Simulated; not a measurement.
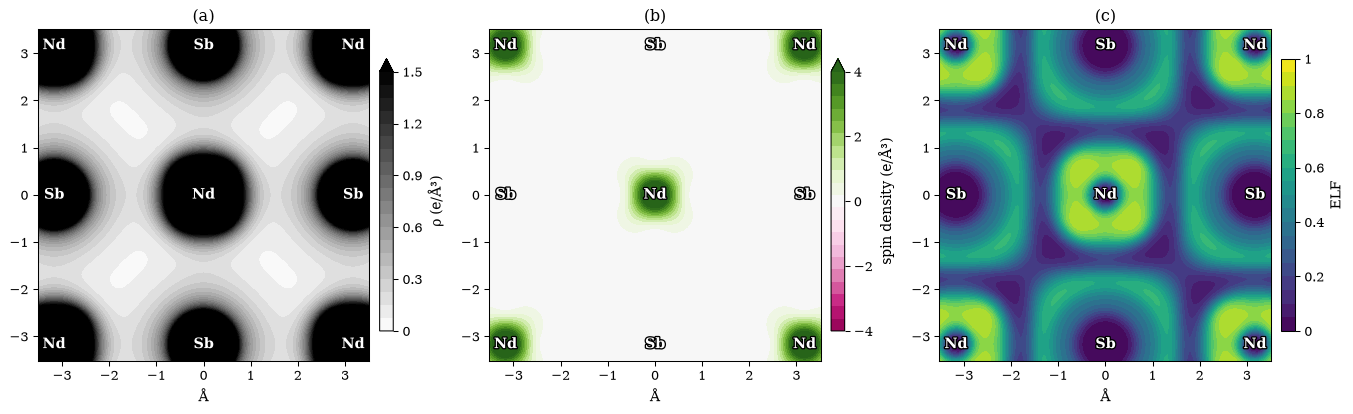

Figure. NdSb. (a) valence pseudo-density; (b) spin density (up minus down); (c) electron localisation function on the (100) plane of the conventional cell.

Space group Fm-3m; computed pressure about 2 GPa in this cell; the SCF solution may not be the lowest one; no Hubbard U on the f states and no spin–orbit coupling; the program warned that an open shell was started evenly filled; spin-polarised.

All numbers below come from Kohn-Sham DFT of a periodic cell, PBE, built-in PAW large core.

```cif
data_structure
_symmetry_space_group_name_H-M 'P 1'
_symmetry_Int_Tables_number 1
_cell_length_a 6.3380
_cell_length_b 6.3380
_cell_length_c 6.3380
_cell_angle_alpha 90.000
_cell_angle_beta 90.000
_cell_angle_gamma 90.000
_cell_volume 254.60
loop_
_atom_site_label
_atom_site_type_symbol
_atom_site_fract_x
_atom_site_fract_y
_atom_site_fract_z
_atom_site_occupancy
Nd1 Nd 0.00000 0.00000 0.00000 1
Nd2 Nd 0.50000 0.50000 0.00000 1
Nd3 Nd 0.50000 0.00000 0.50000 1
Nd4 Nd 0.00000 0.50000 0.50000 1
Sb1 Sb 0.50000 0.00000 0.00000 1
Sb2 Sb 0.00000 0.50000 0.00000 1
Sb3 Sb 0.00000 0.00000 0.50000 1
Sb4 Sb 0.50000 0.50000 0.50000 1
```

**What does the map show?**

- The section cuts through Nd and Sb sites.
- Nd–Sb (3.17 Å): ρ is about 0.21 e/Å³ halfway; the ELF peaks at about 0.60 in the valence shell of Sb, 1.3 Å from its nucleus, and drops to about 0.20 between the two atoms; no shared electron pair shows on this line.
- Between the atoms the lowest density in this plane is 0.07 e/Å³.
- The features right at Nd lie inside the PAW spheres, where the map follows smoothed inner orbitals and isn't to be read closely.
- The spin density sits on Nd: +3.1 μB (×4) in one cell of 8 atoms, with smaller moments on Sb (up to −0.09 μB): parallel moments, as they must be, since the calculation's own cell holds one magnetic site. The cell of the calculation (2 atoms) carries 3.1 μB of net spin moment.

Timing: the PBE band structure behind this (2 atoms in its input) took 8 s of wall time on 2 threads of Intel Xeon at 2.6 GHz (Ice Lake), with a peak memory of 0.5 GiB. Launch command: `dft run input.yaml --threads 2 --pin off --max-ram 5120MiB --backend cpu --events-out ev --progress --plain --runs-dir out`. The host was shared, and the program was a development build.
